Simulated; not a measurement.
# V_Ga (+1) in a 80-atom cell of Ga2O3 (R-3c)

Aim: the structure, spin and electronic states of V_Ga in Ga2O3 (R-3c) with charge +1. The model is a cell of 80 host atoms with 1 Ga taken out.

Calculated with an electronic-structure code; plane-wave PAW DFT, PBEsol and r2SCAN; relaxation and single points of a defect supercell at fixed charge in a uniform background.

## Step 1: The starting structure

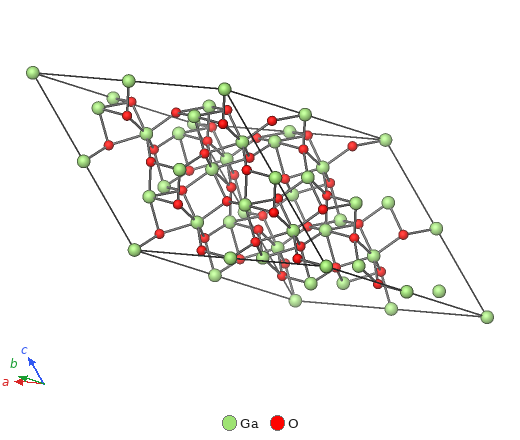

Start, viewed from a free direction; gallium green, oxygen red. Bonds to atoms that aren't drawn are left out. Some periodic images of atoms are drawn too.

The cell holds 79 atoms: 31 Ga and 48 O. Cell: a = 10.665 Å, b = 10.665 Å, c = 10.665 Å, α = 55.9°, β = 55.9°, γ = 55.9°. It derives from Ga2O3 (space group R-3c). Nearest the centre at fractional (0.572, 0.572, 0.572): O57 at 1.93 Å, O35 at 1.93 Å, O66 at 1.93 Å, O68 at 2.08 Å, O39 at 2.08 Å, O60 at 2.08 Å, Ga73 at 2.84 Å, Ga11 at 2.95 Å. The cell carries charge +1.

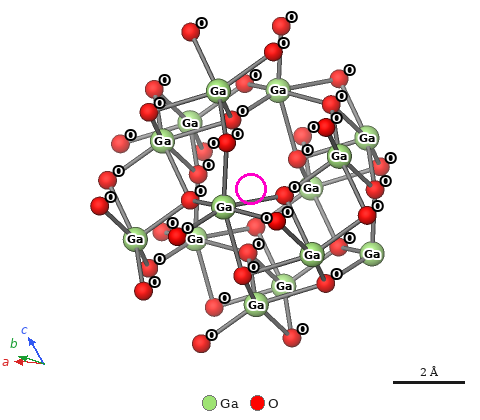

The atoms within 5 Å of the centre. A ring marks the centre wherever it is empty.

Coordinates:

```xyz
79
Lattice="5.0010 2.8873 8.9658 -5.0010 2.8873 8.9658 0.0000 -5.7747 8.9658" Properties=species:S:1:pos:R:3 pbc="T T T"
Ga    0.0000    0.0000   11.5084
Ga    0.0000    0.0000    8.6647
Ga    0.0000    0.0000    1.9403
Ga    0.0000    0.0000    4.7840
O     0.7571    1.5760    5.6036
O     0.9863   -1.4437    5.6036
O    -1.7434   -0.1323    5.6036
O    -0.7571   -1.5760    7.8451
O     1.7434    0.1323    7.8451
O    -0.9863    1.4437    7.8451
Ga    0.0000   -2.8873   15.9913
Ga    0.0000   -2.8873   13.1476
Ga    0.0000   -2.8873    6.4232
Ga    0.0000   -2.8873    9.2670
O     0.7571   -1.3114   10.0866
O     0.9863   -4.3310   10.0866
O    -1.7434   -3.0197   10.0866
O    -0.7571   -4.4633   12.3280
O     1.7434   -2.7550   12.3280
O    -0.9863   -1.4437   12.3280
Ga   -2.5005    1.4437   15.9913
Ga   -2.5005    1.4437   13.1476
Ga   -2.5005    1.4437    6.4232
Ga   -2.5005    1.4437    9.2670
O    -1.7434    3.0197   10.0866
O    -1.5142    0.0000   10.0866
O    -4.2439    1.3114   10.0866
O    -3.2576   -0.1323   12.3280
O    -0.7571    1.5760   12.3280
O    -3.4868    2.8873   12.3280
Ga   -2.5005   -1.4437   20.4742
Ga   -2.5005   -1.4437   17.6305
Ga   -2.5005   -1.4437   10.9061
Ga   -2.5005   -1.4437   13.7499
O    -1.7434    0.1323   14.5695
O    -1.5142   -2.8873   14.5695
O    -4.2439   -1.5760   14.5695
O    -3.2576   -3.0197   16.8109
O    -0.7571   -1.3114   16.8109
O    -3.4868    0.0000   16.8109
Ga    2.5005    1.4437   15.9913
Ga    2.5005    1.4437   13.1476
Ga    2.5005    1.4437    6.4232
Ga    2.5005    1.4437    9.2670
O     3.2576    3.0197   10.0866
O     3.4868    0.0000   10.0866
O     0.7571    1.3114   10.0866
O     1.7434   -0.1323   12.3280
O     4.2439    1.5760   12.3280
O     1.5142    2.8873   12.3280
Ga    2.5005   -1.4437   20.4742
Ga    2.5005   -1.4437   17.6305
Ga    2.5005   -1.4437   10.9061
Ga    2.5005   -1.4437   13.7499
O     3.2576    0.1323   14.5695
O     3.4868   -2.8873   14.5695
O     0.7571   -1.5760   14.5695
O     1.7434   -3.0197   16.8109
O     4.2439   -1.3114   16.8109
O     1.5142    0.0000   16.8109
Ga    0.0000    2.8873   20.4742
Ga    0.0000    2.8873   17.6305
Ga    0.0000    2.8873   10.9061
Ga    0.0000    2.8873   13.7499
O     0.7571    4.4633   14.5695
O     0.9863    1.4437   14.5695
O    -1.7434    2.7550   14.5695
O    -0.7571    1.3114   16.8109
O     1.7434    3.0197   16.8109
O    -0.9863    4.3310   16.8109
Ga    0.0000    0.0000   24.9572
Ga    0.0000    0.0000   22.1134
Ga    0.0000    0.0000   18.2328
O     0.7571    1.5760   19.0524
O     0.9863   -1.4437   19.0524
O    -1.7434   -0.1323   19.0524
O    -0.7571   -1.5760   21.2938
O     1.7434    0.1323   21.2938
O    -0.9863    1.4437   21.2938
```

Screening for the image-charge correction: ε∞ = (4.48, 4.48, 4.34), ε0 = (13.08, 13.08, 18.82), from a response run on this crystal (DFPT, PBEsol) at that run's own cell.

The cell's shortest repeat is 10.0 Å.

Spin is on, and the cell's moment is fixed at 2 μB.

## Step 2: Relaxation, PBEsol

Random displacements of about 0.05 Å break the site symmetry at the start, so that the relaxation can reach a distorted minimum if there is one. Forces are taken at one point at (¼, ¼, ¼). The cell holds 1 electron fewer than the neutral one, with a uniform background that keeps it neutral on the whole. The moment is locked at 2 μB to get this spin state; other moments, where tried, are runs of their own.

qp1_M2.relax/input.yaml

```yaml
crystal:
  lattice:
    - [2.50051634, 1.4436738, 4.48291352]
    - [-2.50051634, 1.4436738, 4.48291352]
    - [0.0, -2.88734754, 4.48291354]
  atoms:
    - { symbol: Ga, position: [0.85572467, 0.85572467, 0.85572467] }
    - { symbol: Ga, position: [0.64427533, 0.64427533, 0.64427533] }
    - { symbol: Ga, position: [0.14427533, 0.14427533, 0.14427533] }
    - { symbol: Ga, position: [0.35572467, 0.35572467, 0.35572467] }
    - { symbol: O, position: [0.75, 0.4472156, 0.0527844] }
    - { symbol: O, position: [0.4472156, 0.0527844, 0.75] }
    - { symbol: O, position: [0.0527844, 0.75, 0.4472156] }
    - { symbol: O, position: [0.25, 0.5527844, 0.9472156] }
    - { symbol: O, position: [0.9472156, 0.25, 0.5527844] }
    - { symbol: O, position: [0.5527844, 0.9472156, 0.25] }
  supercell: [2, 2, 2]
  defects: [{ vacancy: 72 }]
total_charge: 1
basis:
  ecutwfc: 420
  xc_grid: 2
hamiltonian:
  xc: pbesol
  pseudopotentials: { kind: paw, paw: { folder: soft_1 }, xc_functional: pbe }
kpoints:
  mp_grid: { grid: [1, 1, 1], shift: [0.25, 0.25, 0.25] }
magnetization:
  spin_polarized: true
  initial_magnetization: 2
  spin_locking: { lock_magnetization: hard }
scf:
  occupations: { method: fixed }
  max_iter: 60
output:
  forces: true
  charged_corrections:
    epsilon: [4.48, 4.48, 4.34]
    static_epsilon: [13.08, 13.08, 18.82]
relax:
  f_tol: 0.02
  max_steps: 80
  random_displacement: { amplitude: 0.05, seed: 4990 }
checkpoint:
  write: "../qp1_M2.relax.run"
  compress: false
  write_wavefunctions: true
  write_every: 100000
```

Launch:

```bash
> dft run input.yaml --threads 8 --pin off --max-ram 15073MiB --backend cpu --events-out ev --progress --plain --runs-dir out
```

Numbers of over 12 decimals in the logs are rounded to 6 here.

The log of the run:

```text
[... repeated set-up lines and file paths are left out, and long positions are rounded to six places ...]
Engine: dft, aarch64-unknown-linux-gnu
Pseudopotentials: kind: paw
Pseudopotential: Ga, paw, valence charge 13, recommended cutoff 420 eV (normal), soft_1/Ga.paw
Pseudopotential: O, paw, valence charge 6, recommended cutoff 420 eV (normal), soft_1/O.paw
Functional definition: PBEsol
  exchange = pbesol_x
  correlation = pbesol_c
Crystal: 79 atoms, lattice volume = 776.784 Å³
Basis set: ecut = 420 eV, 15215 PW (Γ), exchange–correlation on 144×144×144 points (8 copies of the dense FFT grid, shifted against one another)
Bands: 425, of which v1, the nominal top of the filled ones, is band 345 counted from 1 (344 counted from 0)
Symmetry: 1 space group operations
k-points: 1
Non-local potential: Ga, projectors of the file, l = 0: 2, l = 1: 2, l = 2: 3, l = 3: 1
Non-local potential: O, projectors of the file, l = 0: 2, l = 1: 2, l = 2: 1
PAW form: soft (Blöchl's): semilocal exchange-correlation on the pseudo side does not see the compensation charge
PAW frozen core: Ga, regenerated for the run's functional, and the local potential with it (the file was generated under x = pbe(κ = 0.804, μ = 0.219515), c = pbe(β = 0.066725))
PAW frozen core: O, regenerated for the run's functional, and the local potential with it (the file was generated under x = pbe(κ = 0.804, μ = 0.219515), c = pbe(β = 0.066725))
PAW one-centre angular grid: Ga, 590 points (default); XC on 64 Gauss nodes
PAW one-centre angular grid: O, 110 points (default); XC on 64 Gauss nodes
Initial density: superposition of atomic densities (chi_scale 0.1, normalization cell, long waves kept (reshape's long-wave potential 0.43 eV rms))
Starting moments: Σ|m| = 2 μB on 79 of 79 sites
Initial wavefunctions: pseudopotential atomic-orbital guess
Functional: x = pbesol(κ = 0.804, μ = 0.123457), c = pbesol(β = 0.046)
SCF iter   1: F=—  HF=-143009.578681 eV  |F-HF|=—  |Δ(HF+E_count)|=         —  Δρ=7.06e-2 (↑6.24e-2 ↓7.06e-2)  dr2=7.52e1  dr2_m=9.58e-1  M=2.000 μB ∫|m|=2.101 μB  β_m=0.30  ethr=3.10e-3  ⟨swp⟩=4.0  Hψ=2334  notcnv=0  defer=150
preconditioner: auto → Resta (q_TF=auto, 2.675 Å⁻¹)  ε∞=4.4  [insulator: Δε(μ)=0.100 eV  Ē_g=18.847 eV  n_scr=264 (ndim 8)  ℏωp=35.0 eV  f_vac=0.003  ε∞_Penn≈4.4]
spin=Collinear: Resta preconditioning applied to the charge; magnetization (m = ρ↑ − ρ↓) channel mixes plain (no charge-response kernel on spin).
SCF iter   2: F=—  HF=-142999.018618 eV  |F-HF|=—  |Δ(HF+E_count)|=    1.06e1  Δρ=5.20e-2 (↑4.55e-2 ↓5.20e-2)  dr2=4.98e1  dr2_m=5.75e-1  M=2.000 μB ∫|m|=2.095 μB  β_m=0.43  ethr=3.10e-3  ⟨swp⟩=3.0  Hψ=1607  notcnv=0  defer=155
SCF iter   3: F=—  HF=-142994.936281 eV  |F-HF|=—  |Δ(HF+E_count)|=    4.08e0  Δρ=4.20e-2 (↑3.39e-2 ↓4.20e-2)  dr2=4.20e1  dr2_m=5.04e-1  M=2.000 μB ∫|m|=2.167 μB  β_m=0.44  ethr=3.10e-3  ⟨swp⟩=3.0  Hψ=1622  notcnv=0  defer=155
SCF iter   4: F=—  HF=-142990.857425 eV  |F-HF|=—  |Δ(HF+E_count)|=    4.08e0  Δρ=3.18e-2 (↑2.61e-2 ↓3.18e-2)  dr2=2.89e1  dr2_m=6.21e-1  M=2.000 μB ∫|m|=2.210 μB  β_m=0.40  ethr=3.10e-3  ⟨swp⟩=2.0  Hψ=1349  notcnv=0  defer=155
SCF iter   5: F=—  HF=-142988.413145 eV  |F-HF|=—  |Δ(HF+E_count)|=    2.44e0  Δρ=1.97e-2 (↑1.39e-2 ↓1.97e-2)  dr2=1.05e1  dr2_m=3.17e-1  M=2.000 μB ∫|m|=2.506 μB  β_m=0.44  ethr=3.10e-3  ⟨swp⟩=2.0  Hψ=930  notcnv=0  defer=155
SCF iter   6: F=—  HF=-142988.018496 eV  |F-HF|=—  |Δ(HF+E_count)|=   3.95e-1  Δρ=2.39e-2 (↑1.30e-2 ↓2.39e-2)  dr2=1.20e1  dr2_m=5.35e-1  M=2.000 μB ∫|m|=2.227 μB  β_m=0.35  ethr=1.53e-3  ⟨swp⟩=2.0  Hψ=1303  notcnv=0  defer=155
SCF iter   7: F=—  HF=-142987.437645 eV  |F-HF|=—  |Δ(HF+E_count)|=   5.81e-1  Δρ=1.09e-2 (↑1.06e-2 ↓1.09e-2)  dr2=3.10e0  dr2_m=2.67e-1  M=2.000 μB ∫|m|=3.002 μB  β_m=0.35  ethr=1.53e-3  ⟨swp⟩=2.0  Hψ=1113  notcnv=0  defer=155
SCF iter   8: F=—  HF=-142987.411587 eV  |F-HF|=—  |Δ(HF+E_count)|=   2.61e-2  Δρ=9.75e-3 (↑7.07e-3 ↓9.75e-3)  dr2=1.73e0  dr2_m=1.83e-1  M=2.000 μB ∫|m|=2.641 μB  β_m=0.34  ethr=4.49e-4  ⟨swp⟩=2.0  Hψ=707  notcnv=0  defer=155
SCF iter   9: F=—  HF=-142987.442045 eV  |F-HF|=—  |Δ(HF+E_count)|=   3.05e-2  Δρ=9.48e-3 (↑5.58e-3 ↓9.48e-3)  dr2=5.95e-1  dr2_m=2.98e-1  M=2.000 μB ∫|m|=3.369 μB  β_m=0.50  ethr=2.51e-4  ⟨swp⟩=2.0  Hψ=708  notcnv=0  defer=155
SCF iter  10: F=—  HF=-142987.605028 eV  |F-HF|=—  |Δ(HF+E_count)|=   1.63e-1  Δρ=1.48e-2 (↑6.47e-3 ↓1.48e-2)  dr2=2.41e0  dr2_m=5.18e-1  M=2.000 μB ∫|m|=3.521 μB  β_m=0.31  ethr=8.62e-5  ⟨swp⟩=2.0  Hψ=1415  notcnv=0  defer=156  recentre
SCF iter  11: F=—  HF=-142987.601768 eV  |F-HF|=—  |Δ(HF+E_count)|=   3.26e-3  Δρ=9.80e-3 (↑4.31e-3 ↓9.80e-3)  dr2=9.99e-1  dr2_m=2.04e-1  M=2.000 μB ∫|m|=3.511 μB  β_m=0.26  ethr=8.62e-5  ⟨swp⟩=2.0  Hψ=1314  notcnv=0  defer=156
SCF iter  12: F=—  HF=-142987.632954 eV  |F-HF|=—  |Δ(HF+E_count)|=   3.12e-2  Δρ=7.09e-3 (↑1.49e-3 ↓7.09e-3)  dr2=4.54e-1  dr2_m=9.13e-2  M=2.000 μB ∫|m|=3.675 μB  β_m=0.33  ethr=8.62e-5  ⟨swp⟩=2.0  Hψ=1313  notcnv=0  defer=155
SCF iter  13: F=—  HF=-142987.631969 eV  |F-HF|=—  |Δ(HF+E_count)|=   9.86e-4  Δρ=5.14e-3 (↑2.73e-3 ↓5.14e-3)  dr2=1.98e-1  dr2_m=7.32e-2  M=2.000 μB ∫|m|=3.720 μB  β_m=0.37  ethr=6.59e-5  ⟨swp⟩=2.0  Hψ=815  notcnv=0  defer=156
[...]
relax step   4: F+E_penalty+E_count = -142989.64957399 eV  Δ(F+E_penalty+E_count) = +9.545e-3 eV  max|allowed force component| = 3.120e-1 eV/Å  Δτ_max = 0.0614 Å  (12 SCF iters, dr2 threshold 7.31e-6 eV, rejected (line search))
relax step   5: F+E_penalty+E_count = -142989.70361057 eV  Δ(F+E_penalty+E_count) = -4.449e-2 eV  max|allowed force component| = 7.344e-2 eV/Å  Δτ_max = 0.0307 Å  (17 SCF iters, accepted)
relax step   6: F+E_penalty+E_count = -142989.70654806 eV  Δ(F+E_penalty+E_count) = -2.937e-3 eV  max|allowed force component| = 2.951e-2 eV/Å  Δτ_max = 0.0091 Å  (11 SCF iters, accepted)
relax step   7: F+E_penalty+E_count = -142989.69989906 eV  Δ(F+E_penalty+E_count) = +6.649e-3 eV  max|allowed force component| = 6.368e-2 eV/Å  Δτ_max = 0.0329 Å  (14 SCF iters, rejected (line search))
[...]
relax step   8: F+E_penalty+E_count = -142989.70714379 eV  Δ(F+E_penalty+E_count) = -5.957e-4 eV  max|allowed force component| = 8.967e-3 eV/Å  Δτ_max = 0.0051 Å  (13 SCF iters, accepted)
NSCF: frozen V_eff on 1 k-points
the band table was solved once a step of the walk had ended and its energy, with any forces and stress, was formed, with the checks that follow a solve (3246 applications of the Hamiltonian). They found nothing against the state; [...]
SCF converged after 13 iterations
Stability checked in part: among states of this total moment the steps that led to this state did not find it unstable. No probe was made; neither looks for a lower state of another moment (fixed_total_moment; see scf.lower_state_search)
Magnetization: 2.0000 μB (346.0000 up, 344.0000 down)
Absolute magnetization: 3.9567 μB (∫|ρ↑−ρ↓|, with the PAW one-centre terms)
Spin contamination: 0.9775 ħ² per cell (⟨S²⟩ above its minimum at these occupations)
Per-site moments (μB) at R_I (Å): [(0.000108907, 0.795807), (-0.000115571, 0.795439), (9.140333235037752e-5, 0.790316), [... 76 left out ...]
Free energy (F): -142989.707144 eV
Harris-Foulkes:  -142989.707144 eV  (|F-HF|=3.39e-8)
Internal energy: -142989.707144 eV  (E = F + TS)
E sigma→0 (E₀):  -142989.707144 eV
Fermi energy:    8.529049 (↑ 8.529049, ↓ 8.475037) eV
--- Per-component energies (eV) ---
  E_band       = -303.360864
  E_kinetic    = 11562.120761
  E_local      = -52277.562624  (includes V_loc(G=0)·N_el)
  E_nonlocal   = -122.581923
  E_hartree    = 30910.328634
  E_xc         = -5288.877587
  E_vxc        = -6037.191206  (∫ρ·V_xc dr)
  E_paw        = -68366.527970  (= ΣΔE_a)
  E_vpaw       = -15248.832486  (= ΣTr[D̂ρ^β])
  E_aug_tail   = 0.031569  (compensation charges beyond the density's cutoff)
  E_ewald      = -59435.084176
  E_core_change = 28.446172  (= ΣΔE_core)
  E_smearing   = -0.000000  (= −TS)
  E_closure    = -0.000000  (closes the sum)
  E_deformation_potential = 18.148268  (in the stress; not in F)
  Σ components = -142989.707144   (vs F -142989.707144, Δ=0.00e0)
--- Forces (eV/Å), atoms counted from 1 ---
  atom   1  Ga     0.00366024     0.00124413     0.00896590
  atom   2  Ga    -0.00031061     0.00284323     0.00318999
  [... 8 atoms left out ...]
  atom  11  Ga    -0.00433364    -0.00128039    -0.00290666
  [... 9 atoms left out ...]
  atom  21  Ga    -0.00536692    -0.00528449    -0.00460613
  [... 13 atoms left out ...]
  atom  35  O      0.00184255    -0.00357649    -0.00037659
  [... 3 atoms left out ...]
  atom  39  O      0.00380087    -0.00017461     0.00221317
  [... 1 atom left out ...]
  atom  41  Ga    -0.00146545     0.00431970    -0.00886619
  [... 15 atoms left out ...]
  atom  57  O      0.00113549    -0.00037745    -0.00266021
  [... 2 atoms left out ...]
  atom  60  O     -0.00107190    -0.00148058     0.00534009
  [... 5 atoms left out ...]
  atom  66  O      0.00261742     0.00068477     0.00169417
  [... 1 atom left out ...]
  atom  68  O     -0.00048769     0.00180120     0.00064647
  [... 4 atoms left out ...]
  atom  73  Ga     0.00260606     0.00074367    -0.00460220
  [... 6 atoms left out ...]
  max |Σ_I F_I| component: 9.00e-5 eV/Å
--- Charged-cell corrections in eV (Makov–Payne, q = +1.000 e, ε = [13.080, 13.080, 18.820]) ---
  F (periodic)     = -142989.707144  (uncorrected; the corrections below are reported, never added to it)
  E_corr1          = +0.153049  (monopole, q²α_M/2ε̄L, of the cell on which ε is isotropic)
  F Makov-Payne    = -142989.554094  (F + E_corr1; no measured alignment; for a localised charge, not one spread in a band: unchecked)
  no potential alignment in this run, which stands beside a crystal: run the host's input off dft write-host-input, and read the two finished runs by dft place-levels (neither reads a slab, a wire or a sheet, whose cell leaves a vacuum)
--- Band table (eV) ---
  k-point 0 ↑: bands = ["-10.3094", "-9.8525", "-9.5930", "-9.5507", [... 417 left out ...] "20.3474", "20.3605", "20.4287", "20.4720"]
  k-point 0 ↓: bands = ["-10.2615", "-9.7917", "-9.4792", "-9.4744", [... 417 left out ...] "20.3715", "20.3872", "20.4481", "20.4844"]
--- Relaxed structure (8 steps of the walk, 6 accepted, 0 SCFs on fresh bases) ---
  F+E_penalty+E_count = -142989.70714379 eV   max|allowed force component| = 8.967e-3 eV/Å
  atoms:
    - { symbol: Ga, position: [0.427406, 0.427070, 0.427904] }
    - { symbol: Ga, position: [0.321236, 0.321739, 0.320566] }
    [... 8 atoms left out ...]
    - { symbol: Ga, position: [0.430567, 0.436108, 0.917305] }
    [... 9 atoms left out ...]
    - { symbol: Ga, position: [0.434343, 0.919729, 0.429672] }
    [... 13 atoms left out ...]
    - { symbol: O, position: [0.356870, 0.743045, 0.519650] }
    [... 3 atoms left out ...]
    - { symbol: O, position: [0.471636, 0.631801, 0.786627] }
    [... 1 atom left out ...]
    - { symbol: Ga, position: [0.921086, 0.428105, 0.432777] }
    [... 15 atoms left out ...]
    - { symbol: O, position: [0.522115, 0.360202, 0.739851] }
    [... 2 atoms left out ...]
    - { symbol: O, position: [0.791348, 0.469708, 0.629830] }
    [... 5 atoms left out ...]
    - { symbol: O, position: [0.741459, 0.519715, 0.359778] }
    [... 1 atom left out ...]
    - { symbol: O, position: [0.628987, 0.791816, 0.472263] }
    [... 4 atoms left out ...]
    - { symbol: Ga, position: [0.673009, 0.676665, 0.676300] }
    [... 6 atoms left out ...]
```

Wall time 4.7 min (8 threads of Arm Neoverse V1, shared host); peak memory 4 GiB; 36 min of CPU time.

Step by step:

| step | energy less that of the first step (eV) | largest force component (eV/Å) |
| --- | --- | --- |
| 1 | 0.0000 | 1.5017 |
| 2 | -1.3033 | 0.9870 |
| 3 | -1.9912 | 0.2905 |
| 4 | -1.9816 | 0.3120 |
| 5 | -2.0356 | 0.0734 |
| 6 | -2.0386 | 0.0295 |
| 7 | -2.0319 | 0.0637 |
| 8 | -2.0392 | 0.0090 |

Relaxation steps 4, 7 were tried and not accepted.

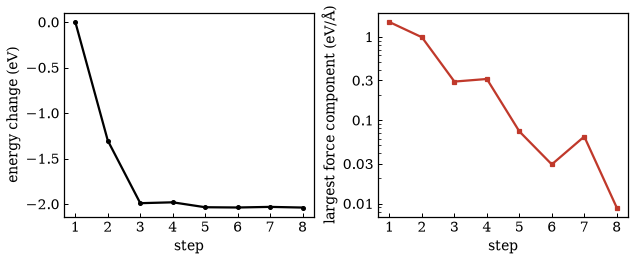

Energy and largest force along the relaxation.

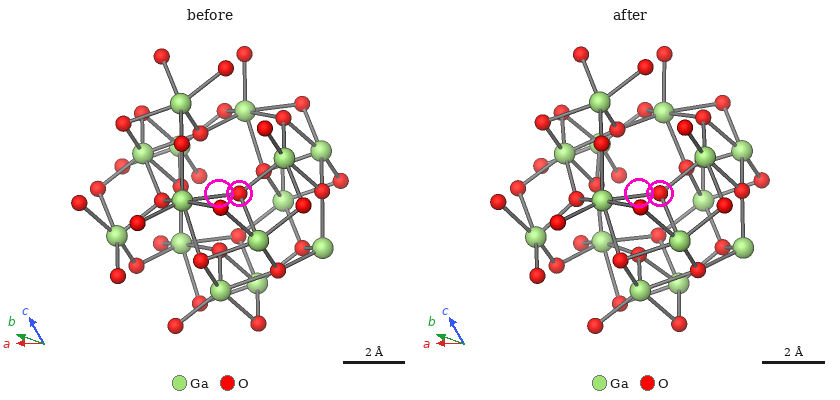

Before and after: the atoms that start within 5 Å of the centre. O35, which moves most, is ringed if it is among them. A ring with no atom in it marks the empty centre.

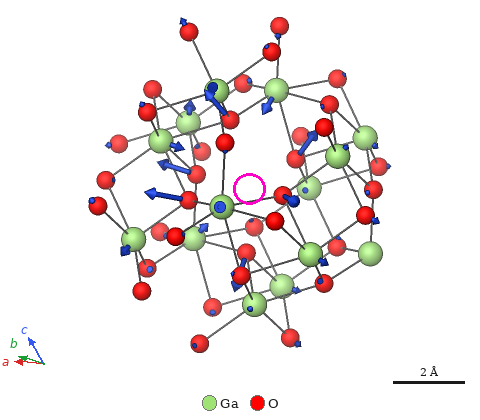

Displacements in the relaxation from the typed sites near the centre, exaggerated, the mean shift taken out; the longest in the cell stands for 0.20 Å. A ring marks the centre wherever it is empty.

The atoms that moved most (Å, from the sites as typed, ahead of the random displacement, the mean shift of all atoms taken out):

| atom | dx | dy | dz | length |
| --- | --- | --- | --- | --- |
| O35 | -0.188 | 0.045 | -0.047 | 0.199 |
| O68 | -0.057 | 0.066 | 0.164 | 0.186 |
| O66 | 0.122 | 0.122 | -0.035 | 0.177 |
| O60 | 0.094 | 0.006 | 0.144 | 0.172 |
| O57 | 0.052 | -0.147 | -0.024 | 0.158 |
| O39 | -0.044 | -0.043 | 0.137 | 0.150 |
| Ga11 | -0.028 | 0.095 | 0.005 | 0.099 |
| Ga52 | 0.028 | -0.068 | 0.023 | 0.077 |

The largest force component ends at 0.0090 eV/Å, within the tolerance of 0.02 eV/Å. The energy fell by 2.04 eV, counted from the randomly displaced start.

Neighbours of the ideal centre at the end:

| atom | distance (Å) |
| --- | --- |
| O57 | 2.084 |
| O66 | 2.100 |
| O35 | 2.125 |
| O39 | 2.215 |
| O60 | 2.244 |
| O68 | 2.250 |
| Ga73 | 2.776 |
| Ga11 | 2.860 |
| Ga21 | 2.881 |
| Ga41 | 2.894 |

(Part 1 of 2 ends here.)

[Logs are printed without paths, hosts, clocks, repeated set-up lines and the standing remarks that a program may print on its own settings, such as how far it seeks lower states.]

[Hosts, paths, dates, database ids (printed as entryN), source tags and the programs' standing remarks are cut or masked in the printed files.]

[A defect's name tells the site on which it was built; relaxed atoms can leave that site.]

[For some hosts the program warned that the k-mesh of the response run may be too coarse for force constants and the static dielectric constant; such warnings are not shown here.]
